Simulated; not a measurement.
# KI: accuracy against cost in an optics calculation

Which mesh, basis and number of bands does the spectrum of KI need?

Calculated with an electronic-structure code; DFT, PBE, plane-wave PAW, default files, scalar-relativistic, independent-particle optical response without local fields.

## Step 1: Set-up

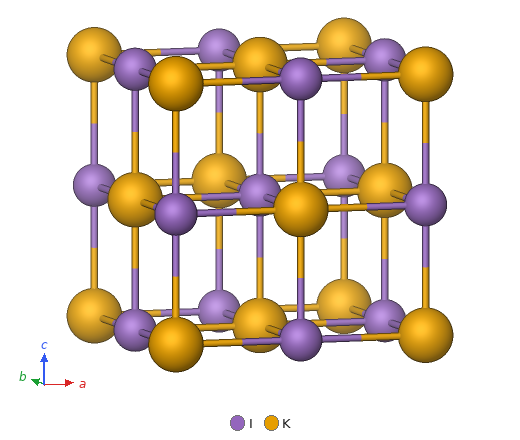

The starting structure, seen slightly off an axis (iodine purple, potassium orange). This picture shows the conventional cell, with its axes. Some periodic images of atoms are drawn too.

## Step 2: Ground state and bands

The self-consistent density comes first; it also tells whether there is a gap, which decides the occupations and the need for a Drude term.

The input, input.yaml:

```yaml
crystal:
  lattice:
    - [0.0, 3.532775, 3.532775]
    - [3.532775, 0.0, 3.532775]
    - [3.532775, 3.532775, 0.0]
  atoms:
    - { symbol: I, position: [0.5, 0.5, 0.5] }
    - { symbol: K, position: [0.0, 0.0, 0.0] }
kpoints:
  mp_grid: { grid: [6, 6, 6] }
  band_path:
    path:
      - [[0.0, 0.0, 0.0], [0.5, 0.0, 0.5], [0.5, 0.25, 0.75], [0.375, 0.375, 0.75], [0.0, 0.0, 0.0], [0.5, 0.5, 0.5], [0.625, 0.25, 0.625], [0.5, 0.25, 0.75], [0.5, 0.5, 0.5], [0.375, 0.375, 0.75]]
      - [[0.625, 0.25, 0.625], [0.5, 0.0, 0.5]]
    npoints: 5
scf:
  occupations: { method: fermi_dirac, width: 0.05 }
  n_extra_bands: 6
hamiltonian:
  xc: pbe
  pseudopotentials: { kind: paw }
output:
  forces: true
  stress: true
  populations: true
  write_bands: true
```

Command:

```sh
dft run input.yaml --threads 4 --pin off --max-ram 8192MiB --backend cpu --events-out ev --progress --plain --runs-dir out
```

What it wrote:

```text
[...]
Crystal: 2 atoms, lattice volume = 88.182 Å³
Basis set: ecut = 420 eV, 1759 PW (Γ), exchange–correlation on 72×72×72 points (8 copies of the dense FFT grid, shifted against one another)
Bands: 19, of which v1, the nominal top of the filled ones, is band 13 counted from 1 (12 counted from 0)
[...]
Space group: Fm-3m (ITA 225), of the structure as read, at distance tolerance 4.5e-5 Å
k-points: 16 of 216
[...]
preconditioner: auto → none  [insulator: Δε(μ)=3.960 eV  Ē_g=14.328 eV  σ=0.050 eV  W_gap=1.00  n_scr=14 (ndim 8)  ℏωp=14.8 eV  f_vac=0.139  D(μ)=0.00/eV (n_scr^D=0)  ε∞_Penn≈2.1]
[...]
SCF 1 converged in 6 iterations: F = -9053.689942 eV  dr2 = 1.52e-8
[...]
SCF converged after 6 iterations
Free energy (F): -9053.689942 eV
[...]
Fermi energy:    4.301434 eV
[...]
```

The job ended after 0.94 s (4 threads of Arm Neoverse V2, shared host; peak memory 0.35 GiB; 3.1 s of CPU time).

There is a gap, 3.97 eV on the path, so no carriers' term is needed. The cell is left with a pressure of 0.6 GPa, as it stands unrelaxed at this level.

## Step 3: Spectrum

With the density converged, the vertical transitions are summed over the zone.

input.yaml, the sections that differ from step 2:

```yaml
kpoints:
  mp_grid: { grid: [6, 6, 6] }
scf:
  occupations: { method: fixed }
output:
  optics:
    e_range: [0, 15]
    de: 0.05
    sigma: 0.15
    nscf_kmesh: { grid: [8, 8, 8] }
    bands: { spectra_wanted_up_to: 15 }
# crystal, hamiltonian: as in step 2
```

What it wrote:

```text
[...]
Crystal: 2 atoms, lattice volume = 88.182 Å³
Basis set: ecut = 420 eV, 1759 PW (Γ)
Bands: 17, of which v1, the nominal top of the filled ones, is band 13 counted from 1 (12 counted from 0)
[...]
k-points: 16 of 216
[...]
SCF 1 converged in 9 iterations: F = -9053.689942 eV  dr2 = 6.41e-12
[...]
SCF converged after 9 iterations
Free energy (F): -9053.689942 eV
[...]
Fermi energy:    2.266727 eV
[...]
(head of the table of spectra)
# eps_inf(xx yy zz) = 3.239386 3.239386 3.239386
# eps_inf_bands = all
# eps_inf_summed_bands(xx yy zz) = 3.202062 3.202062 3.202062
# eps_inf_completed(xx yy zz) = 3.239386 3.239386 3.239386
# k_sum = mesh_cells
# eps2_relative_error = 0.0080
# eps_inf_relative_error = 0.0038
# f_sum_n_eff(xx yy zz) = 15.633497 15.633497 15.633497 of n_electrons = 26.000000
# f_sum_n_eff_momentum_only(xx yy zz) = 13.114639 13.114639 13.114639
# n_bands = 39
# n_bands_set_by = photon_energy
# valid_up_to_ev = 21.827683
# evaluated_top_ev = 67.550000
# all_electron_strengths = true
# band_completion = completed
# lanczos_steps = 7
# wanted_up_to_ev = 15.000000
# change_inside_cells = 0.0002 (estimated)
```

It took 6 s on 4 threads; peak memory 0.67 GiB.

The Im ε, any direction has structure finer than the step of the table below, so its rows give means over 1 eV, whole bins alone (the curve runs from 0 to 15 eV). Peaks (eV: height): 6.0: 6.57, 7.7: 6.51, 10.9: 1.37, 13.0: 1.70.

The Im ε, any direction by photon energy; means over each step:

```tsv
photon energy (eV)	Im ε, any direction
3	0
4	0.247
5	1.32
6	5.65
7	4.02
8	4.74
9	2.79
10	0.664
11	0.906
12	0.636
13	1.43
14	0.529
```

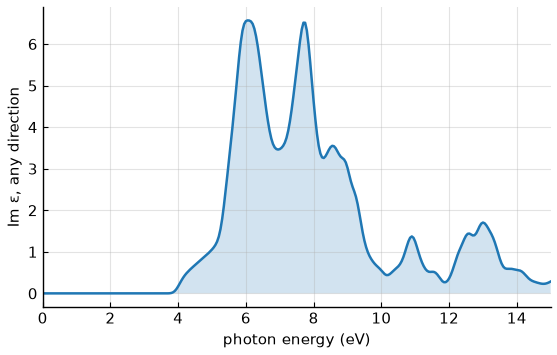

Im ε, any direction against photon energy.

## Step 4: K-mesh of the sum at mesh points

A plain sum over mesh points converges slowly, because sharp features of the joint density of states are sampled at few places.

Changes to input.yaml since step 3:

```diff
@@ -20,3 +20,4 @@
     sigma: 0.15
-    nscf_kmesh: { grid: [8, 8, 8] }
+    nscf_kmesh: { grid: [4, 4, 4] }
+    kdotp_interpolation: "off"
     bands: { spectra_wanted_up_to: 15 }
```

The other runs of the series differ from it in this setting alone.

```tsv
k-mesh of the sum at mesh points	electronic dielectric constant ε∞, mean over x, y and z (by symmetry where fewer were run)	against the last (%)	curve against the last (%)	time	memory (GiB)
4×4×4	3.263	+0.74	41.9	1.8 s	0.32
5×5×5	3.244	+0.15	33.8	2 s	0.32
6×6×6	3.24	+0.03	23.8	2.3 s	0.35
8×8×8	3.239	+0.00	10.6	3.2 s	0.39
11×11×11	3.239	-0.00	5.5	5 s	0.48
15×15×15	3.239	+0.00	0.0	9.2 s	0.69
```

The curve's departure is the area between Im ε of a run and of the last, over the area under the last, as far as both reach. Times are for 4 threads of Arm Neoverse V2, shared host.

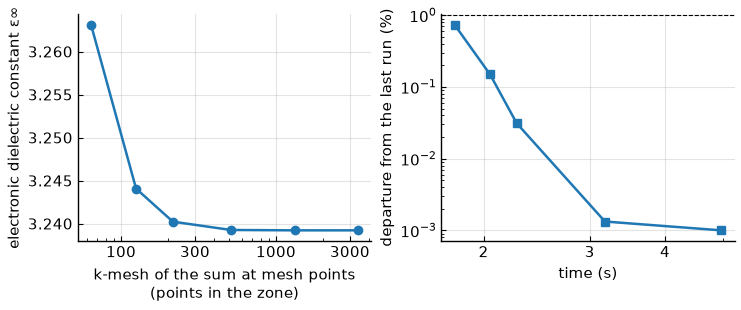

The result against the k-mesh of the sum at mesh points, and its departure from the last run against time; the dashed line marks 1 %.

The Im ε has structure finer than the step of the table below, so its rows give means over 0.5 eV, whole bins alone (the curve runs from 0 to 15 eV). Peaks (eV: height): 4×4×4 5.25: 6.05, 6.00: 9.35, 6.55: 3.68, 7.30: 9.49, 7.80: 6.81, 8.60: 5.46, 12.90: 3.36; 8×8×8 4.45: 1.20, 6.15: 6.92, 7.60: 6.54, 8.65: 4.43, 10.90: 1.35, 13.15: 1.78; 15×15×15 6.15: 6.75, 7.75: 6.55, 10.90: 1.36, 13.00: 1.70.

The runs together. Table of Im ε by photon energy; means over each step:

```tsv
photon energy (eV)	4×4×4	8×8×8	15×15×15
3.0	0	0	0
3.5	0.0166	0.00208	3.6e-4
4.0	0.725	0.125	0.198
4.5	0.00324	0.769	0.687
5.0	1.59	1.27	1.12
5.5	4.20	2.89	3.24
6.0	6.30	6.57	6.33
6.5	2.70	4.98	5.03
7.0	4.01	3.34	3.55
7.5	6.24	5.73	5.37
8.0	4.78	4.65	4.73
8.5	4.21	3.48	3.42
9.0	2.11	2.77	2.94
9.5	1.17	1.41	1.39
10.0	0.610	0.587	0.566
10.5	0.831	0.707	0.704
11.0	1.32	1.12	1.11
11.5	0.352	0.495	0.504
12.0	0.333	0.461	0.459
12.5	0.902	1.28	1.29
13.0	2.20	1.63	1.58
13.5	1.07	0.825	0.898
14.0	0.415	0.595	0.560
14.5	0.124	0.288	0.304
```

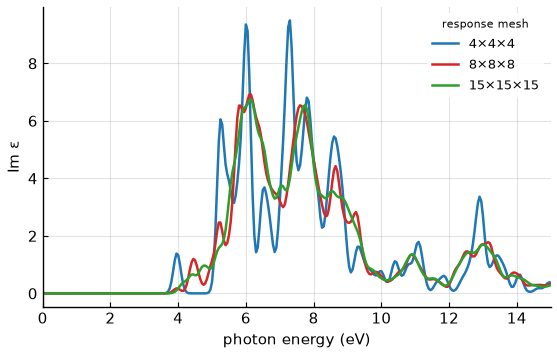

Im ε against photon energy.

Even the cheapest run, 4×4×4, lies within 1 % of the last. The curve still moves by 6 % between the last two runs.

## Step 5: K-mesh with k·p interpolation

Interpolation inside the mesh's cells should converge on much coarser meshes.

Changes to input.yaml since step 4:

```diff
@@ -21,3 +21,2 @@
     nscf_kmesh: { grid: [4, 4, 4] }
-    kdotp_interpolation: "off"
     bands: { spectra_wanted_up_to: 15 }
```

The other runs of the series differ from it in this setting alone.

```tsv
k-mesh with k·p interpolation	electronic dielectric constant ε∞, mean over x, y and z (by symmetry where fewer were run)	against the last (%)	main peak (eV)	curve against the last (%)	time	memory (GiB)
4×4×4	3.239	-0.01	6.06	0.2	2.7 s	0.53
6×6×6	3.239	+0.00	6.07	0.0	4.5 s	0.59
8×8×8	3.239	+0.00	6.07	0.2	6 s	0.67
12×12×12	3.239	+0.00	6.07	0.0	12 s	0.93
```

Times are for 4 threads of Arm Neoverse V2, shared host.

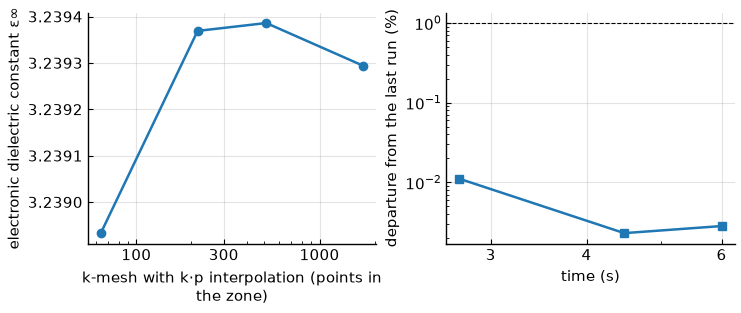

The result against the k-mesh with k·p interpolation, and its departure from the last run against time; the dashed line marks 1 %.

The Im ε has structure finer than the step of the table below, so its rows give means over 1 eV, whole bins alone (the curve runs from 0 to 15 eV). Peaks (eV: height): 4×4×4 6.0: 6.57, 7.7: 6.52, 10.9: 1.37, 13.0: 1.71; 8×8×8 6.0: 6.57, 7.7: 6.51, 10.9: 1.37, 13.0: 1.70; 12×12×12 6.0: 6.58, 7.7: 6.52, 10.9: 1.37, 13.0: 1.71.

The runs together. The Im ε by photon energy; means over each step:

```tsv
photon energy (eV)	4×4×4	8×8×8	12×12×12
3	0	0	0
4	0.247	0.247	0.247
5	1.32	1.32	1.32
6	5.64	5.65	5.65
7	4.02	4.02	4.02
8	4.75	4.74	4.74
9	2.79	2.79	2.79
10	0.664	0.664	0.662
11	0.907	0.906	0.907
12	0.637	0.636	0.635
13	1.43	1.43	1.43
14	0.529	0.529	0.528
```

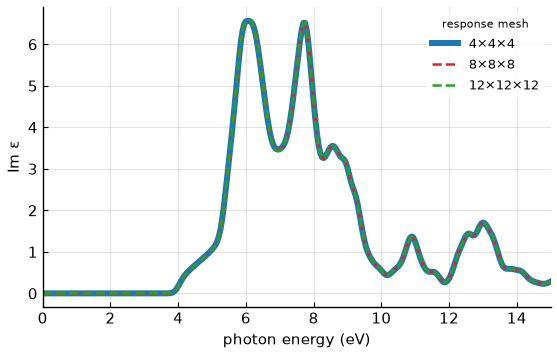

Im ε against photon energy.

Even the cheapest run, 4×4×4, lies within 1 % of the last. The whole curve is within 5 % from 4×4×4 on.

## Step 6: Number of bands

Each empty band adds transitions at higher energy and a little to the static response.

Changes to input.yaml since step 5:

```diff
@@ -20,3 +20,3 @@
     sigma: 0.15
-    nscf_kmesh: { grid: [4, 4, 4] }
-    bands: { spectra_wanted_up_to: 15 }
+    nscf_kmesh: { grid: [8, 8, 8] }
+    bands: { spectra_wanted_up_to: 6 }
```

The other runs of the series differ from it in this setting alone.

```tsv
number of bands	ε∞ from the summed bands alone	against the last (%)	time	memory (GiB)
22 bands	3	-7.29	4.7 s	0.54
29 bands	3.173	-1.92	5.3 s	0.62
39 bands	3.202	-1.03	6 s	0.67
63 bands	3.227	-0.26	7.1 s	0.77
101 bands	3.236	+0.00	8.7 s	0.87
```

Times are for 4 threads of Arm Neoverse V2, shared host.

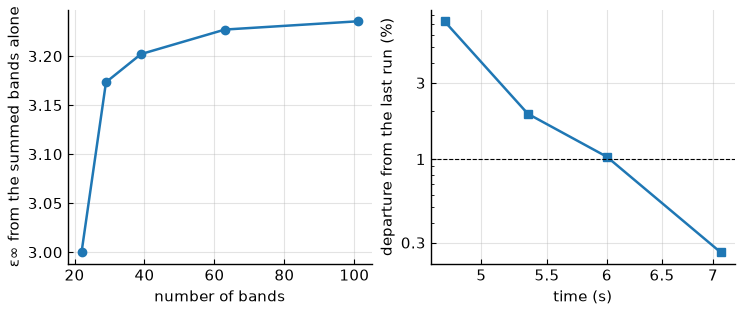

The result against the number of bands, and its departure from the last run against time; the dashed line marks 1 %.

The runs together. Im ε against photon energy; read off at these points:

```tsv
photon energy (eV)	22 bands = 39 bands	101 bands
3.5	0	0
4.0	0.170	0.170
4.5	0.683	0.683
5.0	1.06	1.06
5.5	3.19	3.20
6.0	6.55	6.55
```

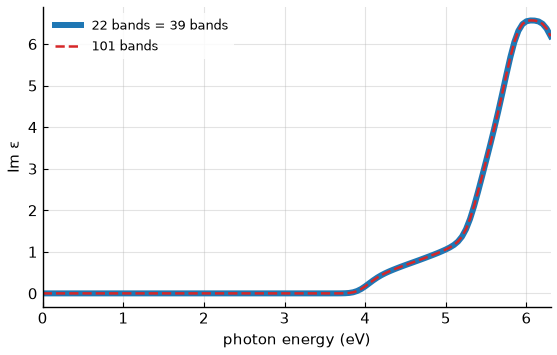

Im ε against photon energy.

From 63 bands on, the result stays within 1 % of the last run, at 81 % of its time. With the program's estimate for the higher bands added, the runs give 3.239 to 3.241, so the estimate removes most of this error.

## Step 7: Basis size

The basis has to describe filled and empty states alike.

Changes to input.yaml since step 6:

```diff
@@ -15,2 +15,4 @@
   pseudopotentials: { kind: paw }
+basis:
+  ecutwfc: 230.0
 output:
@@ -21,2 +23,2 @@
     nscf_kmesh: { grid: [8, 8, 8] }
-    bands: { spectra_wanted_up_to: 6 }
+    bands: { spectra_wanted_up_to: 15 }
```

The other runs of the series differ from it in this setting alone.

```tsv
basis size	electronic dielectric constant ε∞, mean over x, y and z (by symmetry where fewer were run)	against the last (%)	main peak (eV)	curve against the last (%)	time	memory (GiB)
230 eV	3.22	-0.60	7.78	5.9	3.3 s	0.59
290 eV	3.237	-0.09	6.06	0.8	3.9 s	0.62
360 eV	3.239	-0.01	6.07	0.1	5.2 s	0.64
420 eV	3.239	-0.01	6.07	0.0	6 s	0.67
520 eV	3.24	-0.00	6.07	0.0	7.5 s	0.72
670 eV	3.24	+0.00	6.07	0.0	10 s	0.8
```

Times are for 4 threads of Arm Neoverse V2, shared host.

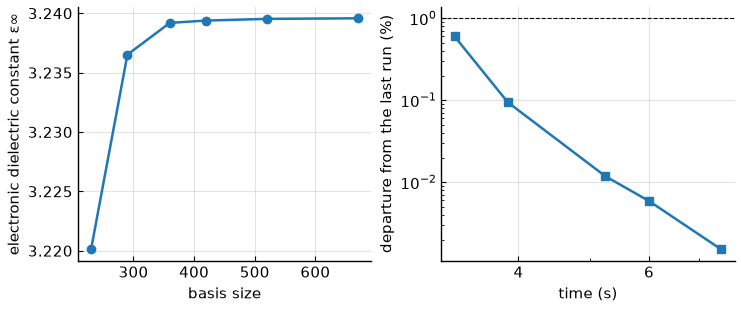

The result against the basis size, and its departure from the last run against time; the dashed line marks 1 %.

Even the cheapest run, 230 eV, lies within 1 % of the last. The whole curve is within 5 % from 290 eV on.

## Step 8: K-mesh of the static perturbation run

This series holds local fields and the functional's kernel, unlike the sums above. Perturbation theory needs no empty bands, but the field response converges with the mesh more slowly than the energy.

input.yaml, the sections that differ from step 7:

```yaml
kpoints:
  mp_grid: { grid: [3, 3, 3] }
dielectric:
  field_mesh: kpoints
# crystal, scf, hamiltonian: as in step 7
# basis: removed
# output: removed
```

The other runs of the series differ from it in this setting alone.

```tsv
k-mesh of the static perturbation run	electronic dielectric constant ε∞, mean over x, y and z (by symmetry where fewer were run)	against the last (%)	time	memory (GiB)
3×3×3	2.822	-1.79	1.1 s	0.38
4×4×4	2.861	-0.44	1.8 s	0.4
6×6×6	2.873	-0.03	3.6 s	0.47
8×8×8	2.873	+0.00	6.7 s	0.59
```

Times are for 4 threads of Arm Neoverse V2, shared host.

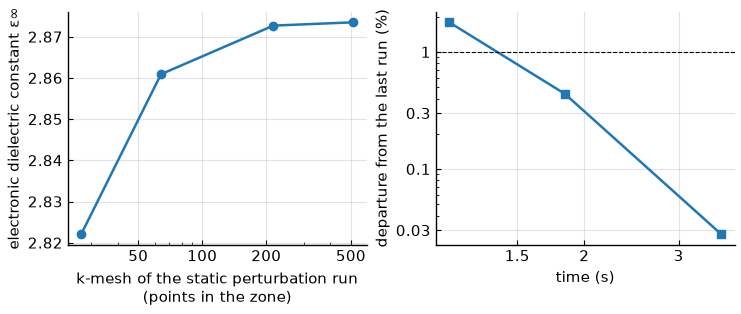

The result against the k-mesh of the static perturbation run, and its departure from the last run against time; the dashed line marks 1 %.

From 4×4×4 on, the result stays within 1 % of the last run, at 27 % of its time.

## Step 9: Summary of results

```json
{"k-mesh of the sum at mesh points": "4×4×4 (3.263, 1.8 s)", "k-mesh with k·p interpolation": "4×4×4 (3.239, 2.7 s)", "number of bands": "63 bands (3.227, 7.1 s)", "basis size": "230 eV (3.220, 3.3 s)", "k-mesh of the static perturbation run": "4×4×4 (2.861, 1.8 s)"}
```

Settings that hold the static response within 1 %: number of bands (summed bands alone): 63 bands; k-mesh of the static perturbation run: 4×4×4; k-mesh of the sum at mesh points: 4×4×4; basis size: 230 eV; k-mesh with k·p interpolation: 4×4×4. The static response is most sensitive to the number of bands (summed bands alone), where the cheapest run is off by 7.3 %. For the whole curve within 5 %: k-mesh with k·p interpolation: 4×4×4; basis size: 290 eV. Converging each setting alone doesn't prove that they hold together. Convergence concerns the numerics only. In the base spectrum excitons and phonon-assisted transitions are missing, and so are local fields; PBE gaps are as a rule too small, which pulls the onset down and ε∞ up. In the base run ε includes the program's bounded estimate of what the bands above those summed add. Spin-orbit coupling is left out although heavy atoms are present.

[Logs are printed without paths, hosts, clocks, repeated set-up lines and the standing remarks that a program may print on its own settings, such as how far it seeks lower states.]

[Hosts, paths, dates, database ids (printed as entryN), source tags and the programs' standing remarks are cut or masked in the printed files.]
